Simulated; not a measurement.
# Ge_Si (−1) in a 54-atom cell of SiC (F-43m)

How does the lattice of SiC (F-43m) respond to Ge_Si at charge −1, and which states lie at the filling edge? The model is a cell of 54 host atoms with 1 Si taken out and 1 Ge put in.

Main program and level: unnamed code; plane-wave PAW DFT, r2SCAN; relaxation and single points of a defect supercell at fixed charge in a uniform background.

## Step 1: The structure

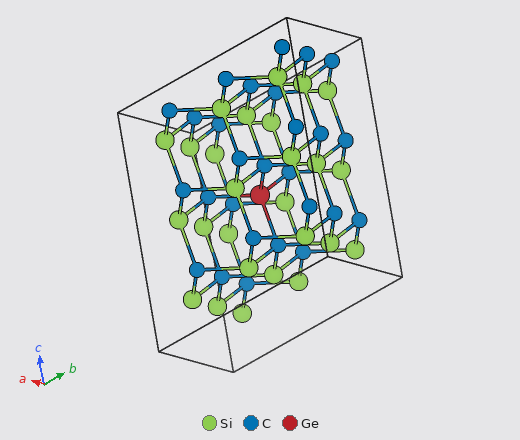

The cell as given, slightly off an axis (silicon green, carbon blue, germanium red).

The cell holds 54 atoms: 26 Si, 27 C and 1 Ge. Cell: a = 9.242 Å, b = 9.242 Å, c = 9.242 Å, α = 60.0°, β = 60.0°, γ = 60.0°. It derives from SiC (space group F-43m). Nearest the centre at fractional (0.333, 0.667, 0.667): Ge35 at 0.00 Å, C30 at 1.89 Å, C34 at 1.89 Å, C36 at 1.89 Å, C18 at 1.89 Å, Si25 at 3.08 Å, Si23 at 3.08 Å, Si13 at 3.08 Å. The cell carries charge −1.

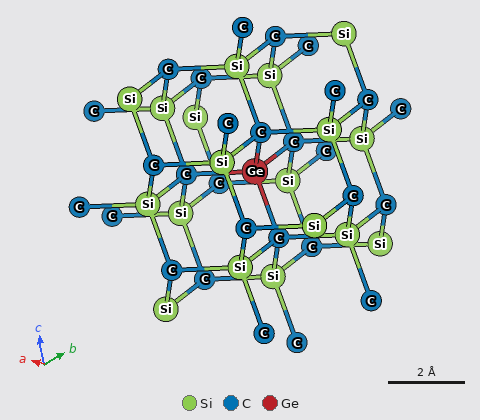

The atoms within 5 Å of the centre.

Structure file:

```xyz
54
Lattice="0.0000 6.5349 6.5349 6.5349 0.0000 6.5349 6.5349 6.5349 0.0000" Properties=species:S:1:pos:R:3 pbc="T T T"
Si    0.0000    0.0000    0.0000
C     1.0891    1.0891    1.0891
Si    2.1783    2.1783    0.0000
C     3.2674    3.2674    1.0891
Si    4.3566    4.3566    0.0000
C     5.4457    5.4457    1.0891
Si    2.1783    0.0000    2.1783
C     3.2674    1.0891    3.2674
Si    4.3566    2.1783    2.1783
C     5.4457    3.2674    3.2674
Si    6.5349    4.3566    2.1783
C     7.6240    5.4457    3.2674
Si    4.3566    0.0000    4.3566
C     5.4457    1.0891    5.4457
Si    6.5349    2.1783    4.3566
C     7.6240    3.2674    5.4457
Si    8.7132    4.3566    4.3566
C     9.8023    5.4457    5.4457
Si    0.0000    2.1783    2.1783
C     1.0891    3.2674    3.2674
Si    2.1783    4.3566    2.1783
C     3.2674    5.4457    3.2674
Si    4.3566    6.5349    2.1783
C     5.4457    7.6240    3.2674
Si    2.1783    2.1783    4.3566
C     3.2674    3.2674    5.4457
Si    4.3566    4.3566    4.3566
C     5.4457    5.4457    5.4457
Si    6.5349    6.5349    4.3566
C     7.6240    7.6240    5.4457
Si    4.3566    2.1783    6.5349
C     5.4457    3.2674    7.6240
Si    6.5349    4.3566    6.5349
C     7.6240    5.4457    7.6240
Ge    8.7132    6.5349    6.5349
C     9.8023    7.6240    7.6240
Si    0.0000    4.3566    4.3566
C     1.0891    5.4457    5.4457
Si    2.1783    6.5349    4.3566
C     3.2674    7.6240    5.4457
Si    4.3566    8.7132    4.3566
C     5.4457    9.8023    5.4457
Si    2.1783    4.3566    6.5349
C     3.2674    5.4457    7.6240
Si    4.3566    6.5349    6.5349
C     5.4457    7.6240    7.6240
Si    6.5349    8.7132    6.5349
C     7.6240    9.8023    7.6240
Si    4.3566    4.3566    8.7132
C     5.4457    5.4457    9.8023
Si    6.5349    6.5349    8.7132
C     7.6240    7.6240    9.8023
Si    8.7132    8.7132    8.7132
C     9.8023    9.8023    9.8023
```

Known beforehand: the electronic dielectric constant, 7.06, and the static one, 10.43, computed on the host (DFPT, PBEsol, on the r2SCAN cell), and a cell off the functional's own equilibrium shifts the ionic part.

The cell's shortest repeat is 9.2 Å.

The total moment is held at 1 μB.

## Step 2: Relaxation, r2SCAN

Random displacements of about 0.05 Å break the site symmetry at the start, so that the relaxation can reach a distorted minimum if there is one. Forces are taken on a 2×2×2 shifted mesh. The cell holds 1 electron more than the neutral one, with a uniform background that keeps it neutral on the whole. The electron count is odd, so at least one spin is unpaired; this run locks the moment at 1 μB.

qm1_M1.relax/input.yaml

```yaml
crystal:
  lattice:
    - [0.0, 2.17829624, 2.17829624]
    - [2.17829624, 0.0, 2.17829624]
    - [2.17829624, 2.17829624, 0.0]
  atoms:
    - { symbol: Si, position: [0.0, 0.0, 0.0] }
    - { symbol: C, position: [0.25, 0.25, 0.25] }
  supercell: [3, 3, 3]
  defects: [{ substitution: { at: 34, symbol: Ge } }]
total_charge: -1
basis:
  ecutwfc: 500
  xc_grid: 2
hamiltonian:
  xc: r2scan
  pseudopotentials: { kind: paw, paw: { folder: soft_1 } }
kpoints:
  mp_grid: { grid: [2, 2, 2], shift: [0.5, 0.5, 0.5] }
magnetization:
  spin_polarized: true
  initial_magnetization: 1
  spin_locking: { lock_magnetization: hard }
scf:
  occupations: { method: fixed }
  max_iter: 80
output:
  forces: true
  charged_corrections: { epsilon: 7.06, static_epsilon: 10.43 }
relax:
  f_tol: 0.02
  max_steps: 80
  random_displacement: { amplitude: 0.05, seed: 5043 }
checkpoint:
  write: "../qm1_M1.relax.run"
  compress: false
  write_wavefunctions: true
  write_every: 100000
```

Started as:

```bash
$ dft run input.yaml --threads 4 --pin off --max-ram 7536MiB --backend cpu --events-out ev --progress --plain --runs-dir out
```

Numbers of over 12 decimals in the logs are rounded to 6 here.

What it wrote:

```text
[... repeated set-up lines and file paths are left out, and long positions are rounded to six places ...]
Warning: This run holds its total moment fixed (magnetization.spin_locking.lock_magnetization: hard) and mixes its density by anderson or broyden (scf.mixing.algorithm, typed or taken by auto). [...]
Engine: dft, aarch64-unknown-linux-gnu
Pseudopotentials: kind: paw
Pseudopotential: Si, paw, valence charge 4, recommended cutoff 500 eV (meta_gga), soft_1/Si.paw
Pseudopotential: C, paw, valence charge 4, recommended cutoff 500 eV (meta_gga), soft_1/C.paw
Pseudopotential: Ge, paw, valence charge 14, recommended cutoff 500 eV (meta_gga), soft_1/Ge.paw
Functional definition: r2SCAN
  parameter k0 = 0.174
  parameter k1 = 0.065
  parameter a1 = 4.9479
  exchange = r2scan_x(k0 = k0, k1 = k1, a1 = a1)
  correlation = r2scan_c
Crystal: 54 atoms, lattice volume = 558.142 Å³
Basis set: ecut = 500 eV, 14163 PW (Γ), exchange–correlation on 144×144×144 points (8 copies of the dense FFT grid, shifted against one another)
Bands: 168, of which v1, the nominal top of the filled ones, is band 114 counted from 1 (113 counted from 0)
Symmetry: 1 space group operations
k-points: 4 of 8 (time reversal used)
Non-local potential: Si, projectors of the file, l = 0: 2, l = 1: 2, l = 2: 1
Non-local potential: C, projectors of the file, l = 0: 2, l = 1: 2, l = 2: 1
Non-local potential: Ge, projectors of the file, l = 0: 2, l = 1: 2, l = 2: 3, l = 3: 1
PAW form: soft (Blöchl's): semilocal exchange-correlation on the pseudo side does not see the compensation charge
PAW frozen core: Si, regenerated for the run's functional (the file was generated under x = pbe(κ = 0.804, μ = 0.219515), c = pbe(β = 0.066725))
PAW frozen core: C, regenerated for the run's functional (the file was generated under x = pbe(κ = 0.804, μ = 0.219515), c = pbe(β = 0.066725))
PAW frozen core: Ge, regenerated for the run's functional (the file was generated under x = pbe(κ = 0.804, μ = 0.219515), c = pbe(β = 0.066725))
PAW one-centre angular grid: Si, 302 points (default); XC on 160 Gauss nodes
PAW one-centre angular grid: C, 302 points (default); XC on 219 of its mesh's 2255 points in the sphere
PAW one-centre angular grid: Ge, 590 points (default); XC on 160 Gauss nodes
Initial density: superposition of atomic densities (chi_scale 0.1, normalization cell)
Starting moments: Σ|m| = 1 μB on 54 of 54 sites
Initial wavefunctions: pseudopotential atomic-orbital guess
Functional: x = r2scan, c = r2scan; τ floored in thin density (d = 2e-4 eV/Å³)
SCF iter   1: F=—  HF=-27750.176329 eV  |F-HF|=—  |Δ(HF+E_count)|=         —  Δρ=7.20e-2 (↑7.08e-2 ↓7.20e-2)  dr2=1.41e2  dr2_τ=3.78e0  dr2_m=4.93e-3  M=1.000 μB ∫|m|=1.000 μB  β_m=1.20  ethr=3.10e-3  ⟨swp⟩=5.0  Hψ=4630  notcnv=0  defer=416
preconditioner: auto → Resta (q_TF=auto, 2.348 Å⁻¹)  ε∞=3.8  [insulator: Δε(μ)=0.021 eV  Ē_g=13.723 eV  n_scr=112 (ndim 8)  ℏωp=23.2 eV  f_vac=0.000  ε∞_Penn≈3.8]
spin=Collinear: Resta preconditioning applied to the charge; magnetization (m = ρ↑ − ρ↓) channel mixes plain (no charge-response kernel on spin).
SCF iter   2: F=—  HF=-27722.736954 eV  |F-HF|=—  |Δ(HF+E_count)|=    2.74e1  Δρ=4.18e-2 (↑4.17e-2 ↓4.18e-2)  dr2=4.64e1  dr2_τ=1.87e-1  dr2_m=1.01e-4  M=1.000 μB ∫|m|=1.017 μB  β_m=1.20  ethr=3.10e-3  ⟨swp⟩=3.0  Hψ=2326  notcnv=0  defer=416  κ⁻¹=1.0e0(r=1)
SCF iter   3: F=—  HF=-27713.917434 eV  |F-HF|=—  |Δ(HF+E_count)|=    8.82e0  Δρ=1.57e-2 (↑1.57e-2 ↓1.57e-2)  dr2=3.78e0  dr2_τ=1.72e-2  dr2_m=7.67e-5  M=1.000 μB ∫|m|=1.049 μB  β_m=1.20  ethr=3.10e-3  ⟨swp⟩=3.0  Hψ=2113  notcnv=0  defer=413  κ⁻¹=6.2e-2(r=2)
SCF iter   4: F=—  HF=-27714.284037 eV  |F-HF|=—  |Δ(HF+E_count)|=   3.67e-1  Δρ=1.04e-2 (↑1.04e-2 ↓1.04e-2)  dr2=1.34e0  dr2_τ=7.39e-3  dr2_m=1.44e-5  M=1.000 μB ∫|m|=1.044 μB  β_m=1.20  ethr=1.67e-3  ⟨swp⟩=2.8  Hψ=2108  notcnv=0  defer=414  κ⁻¹=3.3e-3(r=3)
SCF iter   5: F=—  HF=-27714.524045 eV  |F-HF|=—  |Δ(HF+E_count)|=   2.40e-1  Δρ=1.14e-3 (↑1.14e-3 ↓1.09e-3)  dr2=1.63e-2  dr2_τ=3.84e-4  dr2_m=4.72e-5  M=1.000 μB ∫|m|=1.033 μB  β_m=1.20  ethr=5.90e-4  ⟨swp⟩=3.0  Hψ=1886  notcnv=0  defer=416  κ⁻¹=4.8e-5(r=4)
SCF iter   6: F=—  HF=-27714.523319 eV  |F-HF|=—  |Δ(HF+E_count)|=   7.26e-4  Δρ=6.58e-4 (↑6.36e-4 ↓6.58e-4)  dr2=6.42e-3  dr2_τ=4.20e-5  dr2_m=1.26e-5  M=1.000 μB ∫|m|=1.036 μB  β_m=1.20  ethr=7.17e-6  ⟨swp⟩=2.0  Hψ=1882  notcnv=0  defer=420  κ⁻¹=2.1e-5(r=5)
SCF iter   7: F=—  HF=-27714.524272 eV  |F-HF|=—  |Δ(HF+E_count)|=   9.54e-4  Δρ=2.54e-4 (↑2.46e-4 ↓2.54e-4)  dr2=9.60e-4  dr2_τ=7.00e-6  dr2_m=1.43e-6  M=1.000 μB ∫|m|=1.036 μB  β_m=1.20  ethr=2.83e-6  ⟨swp⟩=2.0  Hψ=2268  notcnv=0  defer=420  κ⁻¹=4.9e-6(r=6)
SCF iter   8: F=—  HF=-27714.524278 eV  |F-HF|=—  |Δ(HF+E_count)|=   5.82e-6  Δρ=7.92e-5 (↑7.62e-5 ↓7.92e-5)  dr2=1.20e-4  dr2_τ=7.64e-7  dr2_m=7.19e-7  M=1.000 μB ∫|m|=1.035 μB  β_m=1.20  ethr=4.23e-7  ⟨swp⟩=2.0  Hψ=1875  notcnv=0  defer=420  κ⁻¹=1.6e-6(r=7)
SCF iter   9: F=—  HF=-27714.524288 eV  |F-HF|=—  |Δ(HF+E_count)|=   1.00e-5  Δρ=3.99e-5 (↑3.99e-5 ↓3.75e-5)  dr2=2.90e-5  dr2_τ=9.39e-8  dr2_m=1.38e-7  M=1.000 μB ∫|m|=1.035 μB  β_m=1.20  ethr=5.29e-8  ⟨swp⟩=2.0  Hψ=1860  notcnv=0  defer=420  κ⁻¹=2.2e-7(r=8)
SCF iter  10: F=—  HF=-27714.524289 eV  |F-HF|=—  |Δ(HF+E_count)|=   9.74e-7  Δρ=1.66e-5 (↑1.52e-5 ↓1.66e-5)  dr2=3.68e-6  dr2_τ=2.24e-8  dr2_m=7.39e-8  M=1.000 μB ∫|m|=1.035 μB  β_m=1.20  ethr=4.41e-9  ⟨swp⟩=4.0  Hψ=3842  notcnv=0  κ⁻¹=8.7e-8(r=8)
SCF iter  11: F=-27714.524287 eV  HF=-27714.524287 eV  |F-HF|=6.73e-7  |Δ(HF+E_count)|=   1.92e-6  Δρ=7.95e-6 (↑7.95e-6 ↓7.87e-6)  dr2=9.05e-7  dr2_τ=6.23e-9  dr2_m=3.26e-9  M=1.000 μB ∫|m|=1.035 μB  ethr=1.62e-9  ⟨swp⟩=3.0  Hψ=3112  notcnv=0
SCF 1 converged in 11 iterations: F = -27714.524287 eV  dr2 = 9.05e-7
  greatest PAW one-centre occupation: 0.998 electrons in one spin orbital (limit 2), on the Ge atom at site 34 (counted from 0), in its partial waves of l = 2
relax step   1: F+E_penalty+E_count = -27714.52428654 eV  Δ(F+E_penalty+E_count) = +0.000e0 eV  max|allowed force component| = 2.255e0 eV/Å  Δτ_max = 0.0000 Å  (11 SCF iters, dr2 threshold 1.00e-5 eV, accepted)
[... the SCF cycles and remarks between the steps are left out from here to the last step ...]
relax step   2: F+E_penalty+E_count = -27716.02026649 eV  Δ(F+E_penalty+E_count) = -1.496e0 eV  max|allowed force component| = 1.195e0 eV/Å  Δτ_max = 0.0696 Å  (8 SCF iters, dr2 threshold 1.00e-4 eV, accepted)
relax step   3: F+E_penalty+E_count = -27716.51715022 eV  Δ(F+E_penalty+E_count) = -4.969e-1 eV  max|allowed force component| = 3.917e-2 eV/Å  Δτ_max = 0.0379 Å  (6 SCF iters, dr2 threshold 8.93e-5 eV, accepted)
relax step   4: F+E_penalty+E_count = -27716.51715779 eV  Δ(F+E_penalty+E_count) = -7.576e-6 eV  max|allowed force component| = 3.992e-2 eV/Å  Δτ_max = 0.0000 Å  (6 SCF iters, accepted)
relax step   5: F+E_penalty+E_count = -27716.51725845 eV  Δ(F+E_penalty+E_count) = -1.007e-4 eV  max|allowed force component| = 6.943e-2 eV/Å  Δτ_max = 0.0055 Å  (8 SCF iters, accepted)
relax step   6: F+E_penalty+E_count = -27716.51784963 eV  Δ(F+E_penalty+E_count) = -5.912e-4 eV  max|allowed force component| = 1.266e-2 eV/Å  Δτ_max = 0.0022 Å  (5 SCF iters, dr2 threshold 4.82e-6 eV, accepted)
iter 1 solved again at ethr=1.14e-10 eV; its pass at ethr=3.10e-3 eV (dr2=2.58e-7 eV) is discarded
SCF iter   1: F=—  HF=-27716.517850 eV  |F-HF|=—  |Δ(HF+E_count)|=         —  Δρ=4.44e-6 (↑4.44e-6 ↓4.12e-6)  dr2=2.57e-7  dr2_τ=1.67e-9  dr2_m=7.20e-9  M=1.000 μB ∫|m|=1.032 μB  β_m=1.20  ethr=1.14e-10  ⟨swp⟩=1.0  Hψ=3160  notcnv=0  defer=419
SCF iter   2: F=—  HF=-27716.517850 eV  |F-HF|=—  |Δ(HF+E_count)|=   7.39e-8  Δρ=3.15e-6 (↑3.15e-6 ↓3.09e-6)  dr2=1.49e-7  dr2_τ=6.29e-10  dr2_m=7.93e-10  M=1.000 μB ∫|m|=1.032 μB  β_m=1.20  ethr=1.13e-10  ⟨swp⟩=2.4  Hψ=1758  notcnv=0  defer=419  κ⁻¹=1.0e0(r=1)
SCF iter   3: F=—  HF=-27716.517850 eV  |F-HF|=—  |Δ(HF+E_count)|=   5.13e-8  Δρ=1.29e-6 (↑1.10e-6 ↓1.29e-6)  dr2=2.63e-8  dr2_τ=1.33e-10  dr2_m=6.48e-10  M=1.000 μB ∫|m|=1.032 μB  β_m=1.20  ethr=4.41e-11  ⟨swp⟩=4.0  Hψ=3727  notcnv=0  κ⁻¹=6.1e-2(r=2)
SCF iter   4: F=-27716.517850 eV  HF=-27716.517850 eV  |F-HF|=1.63e-9  |Δ(HF+E_count)|=   1.53e-8  Δρ=5.23e-7 (↑4.80e-7 ↓5.23e-7)  dr2=5.36e-9  dr2_τ=2.29e-11  dr2_m=1.93e-10  M=1.000 μB ∫|m|=1.032 μB  ethr=1.16e-11  ⟨swp⟩=3.0  Hψ=2890  notcnv=0
SCF 7 converged in 4 iterations: F = -27716.517850 eV  dr2 = 5.36e-9
relax step   7: F+E_penalty+E_count = -27716.51784970 eV  Δ(F+E_penalty+E_count) = -7.021e-8 eV  max|allowed force component| = 1.285e-2 eV/Å  Δτ_max = 0.0000 Å  (4 SCF iters, accepted)
NSCF: frozen V_eff on 4 k-points
the band table was solved once a step of the walk had ended and its energy, with any forces and stress, was formed, with the checks that follow a solve (7830 applications of the Hamiltonian). They found nothing against the state; [...]
iter 1 solved again at ethr=2.35e-12 eV; its pass at ethr=3.10e-3 eV (dr2=5.33e-9 eV) is discarded
SCF iter   1: F=—  HF=-27716.517850 eV  |F-HF|=—  |Δ(HF+E_count)|=         —  Δρ=5.23e-7 (↑4.80e-7 ↓5.23e-7)  dr2=5.34e-9  dr2_τ=2.30e-11  dr2_m=1.94e-10  M=1.000 μB ∫|m|=1.032 μB  β_m=1.20  ethr=2.35e-12  ⟨swp⟩=2.0  Hψ=4601  notcnv=0
SCF iter   2: F=-27716.517850 eV  HF=-27716.517850 eV  |F-HF|=1.03e-9  |Δ(HF+E_count)|=   1.27e-9  Δρ=3.72e-7 (↑3.30e-7 ↓3.72e-7)  dr2=2.88e-9  dr2_τ=8.96e-12  dr2_m=1.32e-11  M=1.000 μB ∫|m|=1.032 μB  ethr=2.35e-12  ⟨swp⟩=2.0  Hψ=2253  notcnv=0
SCF 8 converged in 2 iterations: F = -27716.517850 eV  dr2 = 2.88e-9
NSCF: frozen V_eff on 4 k-points
the band table was solved once a step of the walk had ended and its energy, with any forces and stress, was formed, with the checks that follow a solve (4950 applications of the Hamiltonian). They found nothing against the state; [...]
SCF converged after 2 iterations
Stability not checked: this state was not tested for a lower state beside it, because the mixer in use, unlike msr1, does not test its closes by its own steps (another_mixer; see scf.mixing.algorithm and scf.lower_state_search)
Magnetization: 1.0000 μB (114.0000 up, 113.0000 down)
Absolute magnetization: 1.0368 μB (∫|ρ↑−ρ↓|, with the PAW one-centre terms)
Spin contamination: 0.0008 ħ² per cell (⟨S²⟩ above its minimum at these occupations)
Per-site moments (μB) at R_I (Å): [(0.00478579, 0.777646), (0.00168505, 0.777666), (0.00475552, 0.777566), [... 51 left out ...]
Free energy (F): -27716.517850 eV
Harris-Foulkes:  -27716.517850 eV  (|F-HF|=1.03e-9)
Internal energy: -27716.517850 eV  (E = F + TS)
E sigma→0 (E₀):  -27716.517850 eV
Fermi energy:    11.986660 (↑ 12.230186, ↓ 9.402997) eV
--- Per-component energies (eV) ---
  E_band       = 572.067322
  E_kinetic    = 3682.765120
  E_local      = -5274.116985  (includes V_loc(G=0)·N_el)
  E_nonlocal   = 1392.559038
  E_hartree    = 2198.508880
  E_xc         = -2763.233944
  E_vxc        = -3214.343656  (∫ρ·V_xc dr)
  E_paw        = -18250.742550  (= ΣΔE_a)
  E_vpaw       = -562.142975  (= ΣTr[D̂ρ^β])
  E_aug_tail   = 0.000372  (compensation charges beyond the density's cutoff)
  E_vtau       = 150.328561  (kinetic-family band-sum trace: ∫τ·v_τ [+ j·A + Jᵃ·Aᵃ] dr)
  E_ewald      = -8698.515864
  E_core_change = -3.741916  (= ΣΔE_core)
  E_smearing   = -0.000000  (= −TS)
  E_closure    = -0.000000  (closes the sum)
  E_deformation_potential = -18.200822  (in the stress; not in F)
  Σ components = -27716.517850   (vs F -27716.517850, Δ=0.00e0)
--- Forces (eV/Å), atoms counted from 1 ---
  atom   1  Si    -0.00334712     0.00810179    -0.00490096
  atom   2  C      0.00484300    -0.00293967     0.00138754
  [... 2 atoms left out ...]
  atom   5  Si     0.00268098    -0.00535529    -0.00157989
  [... 7 atoms left out ...]
  atom  13  Si    -0.00719328     0.00472385     0.00387677
  [... 4 atoms left out ...]
  atom  18  C     -0.00051509    -0.00232600    -0.00208884
  [... 4 atoms left out ...]
  atom  23  Si     0.00511850    -0.00630045    -0.00480791
  [... 6 atoms left out ...]
  atom  30  C     -0.00380014    -0.00070852     0.00006666
  atom  31  Si    -0.00797350    -0.00616603     0.00028785
  [... 2 atoms left out ...]
  atom  34  C     -0.00362917    -0.00155367     0.00069656
  atom  35  Ge     0.00372201     0.00474349     0.00358560
  atom  36  C     -0.00138137    -0.00459048    -0.00338235
  [... 16 atoms left out ...]
  atom  53  Si    -0.00748762     0.00815624    -0.00340397
  [... 1 atom left out ...]
  max |Σ_I F_I| component: 2.85e-3 eV/Å
--- Charged-cell corrections in eV (Makov–Payne, q = -1.000 e, ε = 10.430) ---
  F (periodic)     = -27716.517850  (uncorrected; the corrections below are reported, never added to it)
  E_corr1          = +0.242156  (monopole, q²α_M/2εL)
  F Makov-Payne    = -27716.275694  (F + E_corr1; no measured alignment; for a localised charge, not one spread in a band: unchecked)
  no potential alignment in this run, which stands beside a crystal: run the host's input off dft write-host-input, and read the two finished runs by dft place-levels (neither reads a slab, a wire or a sheet, whose cell leaves a vacuum)
--- Band table (eV; the first three rows and the last of 8) ---
  k-point 0 ↑: bands = ["-14.8726", "-14.8724", "-14.8721", "-14.7908", [... 160 left out ...] "17.9769", "18.4349", "18.4992", "18.4993"]
  k-point 1 ↑: bands = ["-14.8726", "-14.8724", "-14.8721", "-14.7908", [... 160 left out ...] "18.0721", "18.1035", "18.1754", "18.3530"]
  [... further k-points left out ...]
--- Relaxed structure (7 steps of the walk, 7 accepted, 0 SCFs on fresh bases) ---
  F+E_penalty+E_count = -27716.51784970 eV   max|allowed force component| = 1.285e-2 eV/Å
  atoms:
    - { symbol: Si, position: [-0.000130, -0.000393, 9.170261571812084e-5] }
    - { symbol: C, position: [0.083336, 0.082838, 0.083496] }
    [... 2 atoms left out ...]
    - { symbol: Si, position: [-0.001414, 0.000616, 0.667084] }
    [... 7 atoms left out ...]
    - { symbol: Si, position: [-0.001552, 0.666489, 0.001336] }
    [... 4 atoms left out ...]
    - { symbol: C, position: [0.074615, 0.752481, 0.753149] }
    [... 4 atoms left out ...]
    - { symbol: Si, position: [0.333266, 0.000666, 0.666950] }
    [... 6 atoms left out ...]
    - { symbol: C, position: [0.419308, 0.407783, 0.753150] }
    - { symbol: Si, position: [0.333170, 0.666351, 0.001450] }
    [... 2 atoms left out ...]
    - { symbol: C, position: [0.419332, 0.752493, 0.408382] }
    - { symbol: Ge, position: [0.332964, 0.666142, 0.666734] }
    - { symbol: C, position: [0.419217, 0.752357, 0.753065] }
    [... 16 atoms left out ...]
    - { symbol: Si, position: [0.667512, 0.666445, 0.666940] }
    [... 1 atom left out ...]
```

Elapsed: 6.7 min, on 4 threads of Arm Neoverse V1, shared host; peak memory 3.4 GiB.

(Part 1 of 2 ends here.)

[Logs are printed without paths, hosts, clocks, repeated set-up lines and the standing remarks that a program may print on its own settings, such as how far it seeks lower states.]

[Hosts, paths, dates, database ids (printed as entryN), source tags and the programs' standing remarks are cut or masked in the printed files.]

[A defect's name tells the site on which it was built; relaxed atoms can leave that site.]

[For some hosts the program warned that the k-mesh of the response run may be too coarse for force constants and the static dielectric constant; such warnings are not shown here.]
